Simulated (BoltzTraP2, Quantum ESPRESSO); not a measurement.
# AlAs: band edges, effective masses and transport, part 3 of 4

Aim: where do the bands of AlAs have their extrema, how heavy are electrons and holes, and what Seebeck coefficient follows?

Quantum ESPRESSO 7.5; DFT PBE, scalar-relativistic, plane waves, PseudoDojo norm-conserving pseudopotentials.

So far, gap on the ground-state mesh (eV): step 2 (a first look on a coarse mesh) 1.44; step 3 (ground state) 1.44.

## 4. Bands over the whole zone

Transport needs the bands over the whole zone. They are solved at fixed density on 20×20×20 points, with empty bands.

Contents of nscf.in:

```
&CONTROL
  verbosity = 'high'
  calculation = 'nscf'
  prefix      = 'x'
  outdir      = './tmp'
  pseudo_dir  = './pseudo'
/
&SYSTEM
  nbnd = 17
  ibrav       = 0
  nat         = 2
  ntyp        = 2
  ecutwfc     = 84.0
  occupations = 'fixed'
/
&ELECTRONS
  diago_full_acc = .true.
  diago_thr_init = 1.0d-9
  conv_thr         = 1.0d-12
  mixing_beta      = 0.7
  electron_maxstep = 100
/
ATOMIC_SPECIES
 Al     26.9815  Al.upf
 As     74.9216  As.upf
CELL_PARAMETERS angstrom
     0.000000000    2.830400000    2.830400000
     2.830400000    0.000000000    2.830400000
     2.830400000    2.830400000    0.000000000
ATOMIC_POSITIONS crystal
 Al     0.000000000   0.000000000   0.000000000
 As     0.750000000   0.750000000   0.750000000
K_POINTS automatic
 20 20 20 0 0 0
```

On the command line:

```console
> OMP_NUM_THREADS=1 mpirun -n 8 pw.x -nk 8 -in nscf.in > nscf.out
```

The log of the run:

```text
[banner, memory and clock lines left out]
Program PWSCF v.7.5

     Atomic positions and unit cell read from directory:
     ./tmp/x.save/

     Message from routine setup:
     using ibrav=0 with symmetry is DISCOURAGED, use correct ibrav instead

     G-vector sticks info

     bravais-lattice index     =            0
     lattice parameter (alat)  =       7.5642  a.u.
     unit-cell volume          =     306.0343 (a.u.)^3
     number of atoms/cell      =            2
     number of atomic types    =            2
     number of electrons       =        18.00
     number of Kohn-Sham states=           17
     kinetic-energy cutoff     =      84.0000  Ry
     charge density cutoff     =     336.0000  Ry
     Exchange-correlation= PBE
                           (   1   4   3   4   0   0   0)

     celldm(1)=   7.564177  celldm(2)=   0.000000  celldm(3)=   0.000000
     celldm(4)=   0.000000  celldm(5)=   0.000000  celldm(6)=   0.000000

     crystal axes: (cart. coord. in units of alat)
               a(1) = (   0.000000   0.707107   0.707107 )
               a(2) = (   0.707107   0.000000   0.707107 )
               a(3) = (   0.707107   0.707107   0.000000 )

     reciprocal axes: (cart. coord. in units 2 pi/alat)
               b(1) = ( -0.707107  0.707107  0.707107 )
               b(2) = (  0.707107 -0.707107  0.707107 )
               b(3) = (  0.707107  0.707107 -0.707107 )

     PseudoPot. # 1 for Al read from file:
     ./pseudo/Al.upf
     Pseudo is Norm-conserving + core correction, Zval =  3.0
     Using radial grid of 1876 points,  6 beta functions with:
                l(1) =   0
                l(2) =   0
                l(3) =   1
                l(4) =   1
                l(5) =   2
                l(6) =   2

     PseudoPot. # 2 for As read from file:
     ./pseudo/As.upf
     Pseudo is Norm-conserving + core correction, Zval = 15.0
     Using radial grid of 1358 points,  6 beta functions with:
                l(1) =   0
                l(2) =   0
                l(3) =   1
                l(4) =   1
                l(5) =   2
                l(6) =   2

     atomic species   valence    mass     pseudopotential
     Al                3.00    26.98150     Al( 1.00)
     As               15.00    74.92160     As( 1.00)

     24 Sym. Ops. (no inversion) found

   Cartesian axes

     site n.     atom                  positions (alat units)
         1        Al     tau(   1) = (   0.0000000   0.0000000   0.0000000  )
         2        As     tau(   2) = (   1.0606602   1.0606602   1.0606602  )

   Crystallographic axes

     site n.     atom                  positions (cryst. coord.)
         1        Al     tau(   1) = (  0.0000000  0.0000000  0.0000000  )
         2        As     tau(   2) = (  0.7500000  0.7500000  0.7500000  )

     number of k points=   256
                       cart. coord. in units 2pi/alat
        k(    1) = (   0.0000000   0.0000000   0.0000000), wk =   0.0002500
        k(    2) = (   0.0353553   0.0353553  -0.0353553), wk =   0.0020000
        k(    3) = (   0.0707107   0.0707107  -0.0707107), wk =   0.0020000
        k(    4) = (   0.1060660   0.1060660  -0.1060660), wk =   0.0020000
        k(    5) = (   0.1414214   0.1414214  -0.1414214), wk =   0.0020000
        k(    6) = (   0.1767767   0.1767767  -0.1767767), wk =   0.0020000
        [...]

                       cryst. coord.
        k(    1) = (   0.0000000   0.0000000   0.0000000), wk =   0.0002500
        k(    2) = (  -0.0000000  -0.0000000   0.0500000), wk =   0.0020000
        k(    3) = (  -0.0000000  -0.0000000   0.1000000), wk =   0.0020000
        k(    4) = (   0.0000000   0.0000000   0.1500000), wk =   0.0020000
        k(    5) = (  -0.0000000  -0.0000000   0.2000000), wk =   0.0020000
        k(    6) = (   0.0000000   0.0000000   0.2500000), wk =   0.0020000
        [...]

     Dense  grid:    31879 G-vectors     FFT dimensions: (  45,  45,  45)

     Dynamical RAM for                 wfc:       1.03 MB

     Dynamical RAM for     wfc (w. buffer):       1.03 MB

     Dynamical RAM for           str. fact:       0.97 MB

     Dynamical RAM for           local pot:       0.00 MB

     Dynamical RAM for          nlocal pot:       2.19 MB

     Dynamical RAM for                qrad:       2.94 MB

     Dynamical RAM for          rho,v,vnew:       3.54 MB

     Dynamical RAM for           G-vectors:       2.07 MB

     Dynamical RAM for          h,s,v(r/c):       0.05 MB

     Dynamical RAM for          <psi|beta>:       0.01 MB

     Dynamical RAM for                 psi:       2.06 MB

     Dynamical RAM for                hpsi:       2.06 MB

     Dynamical RAM for      wfcinit/wfcrot:       2.07 MB

     The potential is recalculated from file :
     ./tmp/x.save/charge-density

     Starting wfcs are   13 randomized atomic wfcs +    4 random wfcs

     Band Structure Calculation
     Davidson diagonalization with overlap

     Computing kpt #:     1  of    32 on this pool

     Computing kpt #:     2  of    32 on this pool

     Computing kpt #:     3  of    32 on this pool

     Computing kpt #:     4  of    32 on this pool

     Computing kpt #:     5  of    32 on this pool

     Computing kpt #:     6  of    32 on this pool

     Computing kpt #:     7  of    32 on this pool

     Computing kpt #:     8  of    32 on this pool

     Computing kpt #:     9  of    32 on this pool

     Computing kpt #:    10  of    32 on this pool

     Computing kpt #:    11  of    32 on this pool

     Computing kpt #:    12  of    32 on this pool

     Computing kpt #:    13  of    32 on this pool

     Computing kpt #:    14  of    32 on this pool

     Computing kpt #:    15  of    32 on this pool

     Computing kpt #:    16  of    32 on this pool

[...]
Computing kpt #:    25  of    32 on this pool

     Computing kpt #:    26  of    32 on this pool

     Computing kpt #:    27  of    32 on this pool

     Computing kpt #:    28  of    32 on this pool

     Computing kpt #:    29  of    32 on this pool

     Computing kpt #:    30  of    32 on this pool

     Computing kpt #:    31  of    32 on this pool

     Computing kpt #:    32  of    32 on this pool

     ethr =  1.00E-09,  avg # of iterations = 35.5

     End of band structure calculation

          k = 0.0000 0.0000 0.0000 (  3943 PWs)   bands (ev):

   -27.9588 -27.9588 -27.9588 -27.9475 -27.9475  -5.3694   6.5003   6.5003
     6.5003   8.5463  10.7973  10.7973  10.7973  15.3944  15.5478  15.5478
    17.9643

          k = 0.0354 0.0354-0.0354 (  3927 PWs)   bands (ev):

   -27.9588 -27.9587 -27.9587 -27.9475 -27.9475  -5.3447   6.1673   6.4718
     6.4718   8.7988  10.8247  10.8491  10.8491  15.3964  15.3964  15.5366
    17.8229

          k = 0.0707 0.0707-0.0707 (  3939 PWs)   bands (ev):

   -27.9587 -27.9587 -27.9587 -27.9475 -27.9475  -5.2712   5.4673   6.3929
     6.3929   9.1845  10.9891  10.9891  11.0024  15.0877  15.0877  15.9074
    17.5307

          k = 0.1061 0.1061-0.1061 (  3966 PWs)   bands (ev):

   -27.9587 -27.9586 -27.9586 -27.9475 -27.9475  -5.1513   4.6728   6.2798
     6.2798   9.3302  11.1732  11.1732  11.4803  14.8186  14.8186  16.2468
    17.4446

     [... levels at further points cut ...]
          k =-0.7071 0.3536 0.0000 (  3996 PWs)   bands (ev):

   -27.9584 -27.9580 -27.9569 -27.9477 -27.9470  -3.3742   1.4191   3.3264
     3.6795  10.8318  12.1486  12.2104  12.5722  17.1079  18.8787  19.1055
    20.5123

     highest occupied, lowest unoccupied level (ev):     6.5003    7.9396

     XML data file, pseudopotentials, collected wavefunctions
```

Elapsed: 73 s, on 8 MPI ranks of Arm Neoverse N1, shared host; peak memory 0.08 GiB.

This step gave:

- gap on the band mesh: 1.439 eV

## 5. Effective masses

The curvature is taken from levels at small steps around each extremum, in 13 directions and at two step lengths.

bands.in, as its differences from nscf.in of step 4:

```diff
@@ -2,3 +2,3 @@
   verbosity = 'high'
-  calculation = 'nscf'
+  calculation = 'bands'
   prefix      = 'x'
@@ -32,3 +32,12 @@
  As     0.750000000   0.750000000   0.750000000
-K_POINTS automatic
- 20 20 20 0 0 0
+K_POINTS crystal
+ 212
+   0.000000000 -0.500000000 -0.500000000 1
+   0.000000000 -0.481981114 -0.481981114 1
+   0.018018886 -0.500000000 -0.481981114 1
+   0.018018886 -0.481981114 -0.500000000 1
+   0.012741277 -0.487258723 -0.474517447 1
+  -0.012741277 -0.487258723 -0.500000000 1
+   0.012741277 -0.474517447 -0.487258723 1
+  -0.012741277 -0.500000000 -0.487258723 1
+      [... 204 more points cut here ...]
```

On the command line:

```console
> OMP_NUM_THREADS=1 mpirun -n 8 pw.x -nk 8 -in bands.in > bands.out
```

The log of the run:

```text
[banner, memory and clock lines left out]
Program PWSCF v.7.5

     Atomic positions and unit cell read from directory:
     ./tmp/x.save/

     Message from routine setup:
     using ibrav=0 with symmetry is DISCOURAGED, use correct ibrav instead

     G-vector sticks info

     bravais-lattice index     =            0
     lattice parameter (alat)  =       7.5642  a.u.
     unit-cell volume          =     306.0343 (a.u.)^3
     number of atoms/cell      =            2
     number of atomic types    =            2
     number of electrons       =        18.00
     number of Kohn-Sham states=           17
     kinetic-energy cutoff     =      84.0000  Ry
     charge density cutoff     =     336.0000  Ry
     Exchange-correlation= PBE
                           (   1   4   3   4   0   0   0)

     celldm(1)=   7.564177  celldm(2)=   0.000000  celldm(3)=   0.000000
     celldm(4)=   0.000000  celldm(5)=   0.000000  celldm(6)=   0.000000

     crystal axes: (cart. coord. in units of alat)
               a(1) = (   0.000000   0.707107   0.707107 )
               a(2) = (   0.707107   0.000000   0.707107 )
               a(3) = (   0.707107   0.707107   0.000000 )

     reciprocal axes: (cart. coord. in units 2 pi/alat)
               b(1) = ( -0.707107  0.707107  0.707107 )
               b(2) = (  0.707107 -0.707107  0.707107 )
               b(3) = (  0.707107  0.707107 -0.707107 )

     PseudoPot. # 1 for Al read from file:
     ./pseudo/Al.upf
     Pseudo is Norm-conserving + core correction, Zval =  3.0
     Using radial grid of 1876 points,  6 beta functions with:
                l(1) =   0
                l(2) =   0
                l(3) =   1
                l(4) =   1
                l(5) =   2
                l(6) =   2

     PseudoPot. # 2 for As read from file:
     ./pseudo/As.upf
     Pseudo is Norm-conserving + core correction, Zval = 15.0
     Using radial grid of 1358 points,  6 beta functions with:
                l(1) =   0
                l(2) =   0
                l(3) =   1
                l(4) =   1
                l(5) =   2
                l(6) =   2

     atomic species   valence    mass     pseudopotential
     Al                3.00    26.98150     Al( 1.00)
     As               15.00    74.92160     As( 1.00)

     24 Sym. Ops. (no inversion) found

   Cartesian axes

     site n.     atom                  positions (alat units)
         1        Al     tau(   1) = (   0.0000000   0.0000000   0.0000000  )
         2        As     tau(   2) = (   1.0606602   1.0606602   1.0606602  )

   Crystallographic axes

     site n.     atom                  positions (cryst. coord.)
         1        Al     tau(   1) = (  0.0000000  0.0000000  0.0000000  )
         2        As     tau(   2) = (  0.7500000  0.7500000  0.7500000  )

     number of k points=   212
                       cart. coord. in units 2pi/alat
        k(    1) = (  -0.7071068   0.0000000   0.0000000), wk =   0.0094340
        k(    2) = (  -0.6816242  -0.0000000   0.0000000), wk =   0.0094340
        k(    3) = (  -0.7071068   0.0254826  -0.0000000), wk =   0.0094340
        k(    4) = (  -0.7071068  -0.0000000   0.0254826), wk =   0.0094340
        k(    5) = (  -0.6890879   0.0180189   0.0000000), wk =   0.0094340
        k(    6) = (  -0.6890879  -0.0180189   0.0000000), wk =   0.0094340
        [...]

                       cryst. coord.
        k(    1) = (   0.0000000  -0.5000000  -0.5000000), wk =   0.0094340
        k(    2) = (  -0.0000000  -0.4819811  -0.4819811), wk =   0.0094340
        k(    3) = (   0.0180189  -0.5000000  -0.4819811), wk =   0.0094340
        k(    4) = (   0.0180189  -0.4819811  -0.5000000), wk =   0.0094340
        k(    5) = (   0.0127413  -0.4872587  -0.4745174), wk =   0.0094340
        k(    6) = (  -0.0127413  -0.4872587  -0.5000000), wk =   0.0094340
        [...]

     Dense  grid:    31879 G-vectors     FFT dimensions: (  45,  45,  45)

     Dynamical RAM for                 wfc:       1.03 MB

     Dynamical RAM for     wfc (w. buffer):       1.03 MB

     Dynamical RAM for           str. fact:       0.97 MB

     Dynamical RAM for           local pot:       0.00 MB

     Dynamical RAM for          nlocal pot:       2.19 MB

     Dynamical RAM for                qrad:       2.94 MB

     Dynamical RAM for          rho,v,vnew:       3.54 MB

     Dynamical RAM for           G-vectors:       2.07 MB

     Dynamical RAM for          h,s,v(r/c):       0.05 MB

     Dynamical RAM for          <psi|beta>:       0.01 MB

     Dynamical RAM for                 psi:       2.06 MB

     Dynamical RAM for                hpsi:       2.06 MB

     Dynamical RAM for      wfcinit/wfcrot:       2.07 MB

     The potential is recalculated from file :
     ./tmp/x.save/charge-density

     Starting wfcs are   13 randomized atomic wfcs +    4 random wfcs

     Band Structure Calculation
     Davidson diagonalization with overlap

     Computing kpt #:     1  of    27 on this pool

     Computing kpt #:     2  of    27 on this pool

     Computing kpt #:     3  of    27 on this pool

     Computing kpt #:     4  of    27 on this pool

     Computing kpt #:     5  of    27 on this pool

     Computing kpt #:     6  of    27 on this pool

     Computing kpt #:     7  of    27 on this pool

     Computing kpt #:     8  of    27 on this pool

     Computing kpt #:     9  of    27 on this pool

     Computing kpt #:    10  of    27 on this pool

     Computing kpt #:    11  of    27 on this pool

     Computing kpt #:    12  of    27 on this pool

     Computing kpt #:    13  of    27 on this pool

     Computing kpt #:    14  of    27 on this pool

     Computing kpt #:    15  of    27 on this pool

     Computing kpt #:    16  of    27 on this pool

[...]
Computing kpt #:    20  of    27 on this pool

     Computing kpt #:    21  of    27 on this pool

     Computing kpt #:    22  of    27 on this pool

     Computing kpt #:    23  of    27 on this pool

     Computing kpt #:    24  of    27 on this pool

     Computing kpt #:    25  of    27 on this pool

     Computing kpt #:    26  of    27 on this pool

     Computing kpt #:    27  of    27 on this pool

     ethr =  1.00E-09,  avg # of iterations = 48.7

     End of band structure calculation

          k =-0.7071 0.0000 0.0000 (  3984 PWs)   bands (ev):

   -27.9595 -27.9569 -27.9569 -27.9481 -27.9466  -3.4060   1.0769   4.3289
     4.3289   7.9396   8.8039  16.8278  16.8278  18.2555  19.1645  19.1645
    19.5826

          k =-0.6816-0.0000 0.0000 (  3984 PWs)   bands (ev):

   -27.9595 -27.9569 -27.9569 -27.9481 -27.9466  -3.4166   1.0929   4.3334
     4.3334   7.9468   8.8120  16.7762  16.7762  18.1841  19.2201  19.2201
    19.4805

          k =-0.7071 0.0255-0.0000 (  3984 PWs)   bands (ev):

   -27.9595 -27.9569 -27.9569 -27.9481 -27.9466  -3.4056   1.0804   4.3145
     4.3180   7.9652   8.8302  16.7541  16.8197  18.1272  19.1075  19.1234
    19.7790

          k =-0.7071-0.0000 0.0255 (  3984 PWs)   bands (ev):

   -27.9595 -27.9569 -27.9569 -27.9481 -27.9466  -3.4056   1.0804   4.3145
     4.3180   7.9652   8.8302  16.7541  16.8197  18.1272  19.1075  19.1234
    19.7790

     [... levels at further points cut ...]
          k = 0.0110-0.0110-0.0110 (  3939 PWs)   bands (ev):

   -27.9588 -27.9588 -27.9588 -27.9475 -27.9475  -5.3670   6.4635   6.4975
     6.4975   8.5758  10.7992  10.8025  10.8025  15.4086  15.5314  15.5314
    17.9493

     XML data file, pseudopotentials, collected wavefunctions
```

The job ended after 67 s (8 MPI ranks; peak memory 0.08 GiB).

This step gave:

```
gap                             : 1.439 eV
least direct gap at the extrema : 2.046 eV
```

Principal masses from central differences at 0.008 and 0.03 1/Å; none where several bands meet, where no mass tensor could be fitted or where the gap at the point is too small for a parabola; 0.04 and 0.08 1/Å away from Γ, where the plane-wave count jumps with k. Band extrema:

| band | point | k1 | k2 | k3 | valleys in the zone | degeneracy | E - E_VBM (eV) | direct gap there (eV) | m1 (m_e) | m2 (m_e) | m3 (m_e) | DOS mass of one valley (m_e) | conductivity mass (m_e) | non-parabolicity (1/eV) |
| --- | --- | --- | --- | --- | --- | --- | --- | --- | --- | --- | --- | --- | --- | --- |
| conduction | X | 0 | -0.5 | -0.5 | 3 | 1 | 1.439 | 3.611 | 0.242 | 0.242 | 0.838 | 0.366 | 0.317 | - |
| conduction | Γ | 0 | 0 | 0 | 1 | 1 | 2.046 | 2.046 | 0.114 | 0.114 | 0.114 | 0.114 | 0.114 | 0.63 |
| conduction | L | 0 | 0 | -0.5 | 4 | 1 | 2.144 | 2.968 | 0.146 | 0.146 | 1.6 | 0.324 | 0.209 | - |
| valence | Γ | 0 | 0 | 0 | 1 | 3 | 0 | 2.046 | - | - | - | - | - | - |

Cartesian directions of the cell. Directional masses, by row:

| band | point | branch from the edge | offset from the edge (eV) | m along 100 (m_e) | m along 010 (m_e) | m along 001 (m_e) | m along 110 (m_e) | m along 101 (m_e) | m along 011 (m_e) | m along 111 (m_e) |
| --- | --- | --- | --- | --- | --- | --- | --- | --- | --- | --- |
| conduction | X | 1 | 0 | 0.853 | 0.239 | 0.239 | 0.372 | 0.372 | 0.245 | 0.318 |
| conduction | Γ | 1 | 0 | 0.114 | 0.114 | 0.114 | 0.114 | 0.114 | 0.114 | 0.114 |
| conduction | L | 1 | 0 | 0.209 | 0.209 | 0.209 | 0.369 | 0.146 | 0.146 | 0.162 |
| valence | Γ | 1 | 0 | 0.479 | 0.479 | 0.479 | 5.1 | 5.1 | 5.1 | 1.21 |
| valence | Γ | 2 | 0 | 0.479 | 0.479 | 0.479 | 0.479 | 0.479 | 0.479 | 1.21 |
| valence | Γ | 3 | 0 | 0.119 | 0.119 | 0.119 | 0.0973 | 0.0973 | 0.0973 | 0.0917 |

The band alignment (eV, zero at the valence-band maximum):

|  | energy (eV) |
| --- | --- |
| conduction X | 1.44 |
| conduction Γ | 2.05 |
| conduction L | 2.14 |
| valence Γ | 0.00 |
| valence Γ | 0.00 |
| valence Γ | 0.00 |

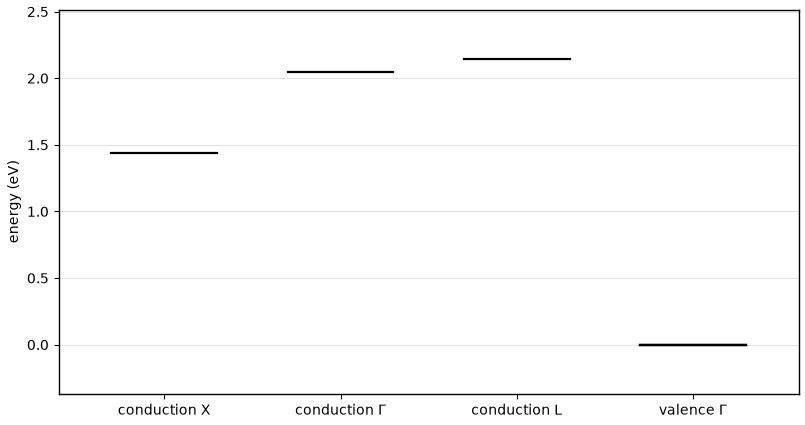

Band alignment.

The refined gap is 1.439 eV, within a few meV of the value on the ground-state mesh. The valence top is threefold here, which spin–orbit coupling would split.

(Continued in part 4 of 4.)

[Launcher and loader lines and one remark on files are left out of these logs.]

[Logs are printed without paths, hosts, clocks, repeated set-up lines and the standing remarks that a program may print on its own settings, such as how far it seeks lower states.]

[Hosts, paths, dates, database ids (printed as entryN), source tags and the programs' standing remarks are cut or masked in the printed files.]
